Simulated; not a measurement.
# How Nb reflects light

Nb, cubic, space group Im3̄m (No. 229), with a = 3.328 Å. The run used LDA, from independent transitions between the bands, on a mesh of 14 × 14 × 14 k-points. The carriers enter as a Drude term with a damping of 0.10 eV, which is set by hand.

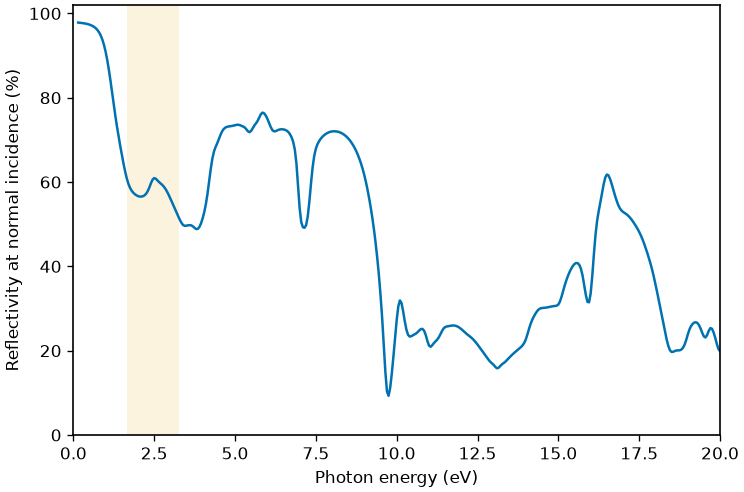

At 0.5 eV the metal reflects 97 % of the light. Within the visible range (shaded) the value runs between 52 and 61 %. The carriers alone would have a plasma energy of 8.9 eV; transitions between bands shape the curve as well.

Local fields are left out.

Unless a measurement is named, the values are calculated.

Measured cost: 5.5 s on 4 threads of Arm Neoverse V1, shared host (SCF and optical response, LDA, Nb, 1 atom, k-mesh 12×12×12, cutoff 420 eV, dense mesh 14×14×14).
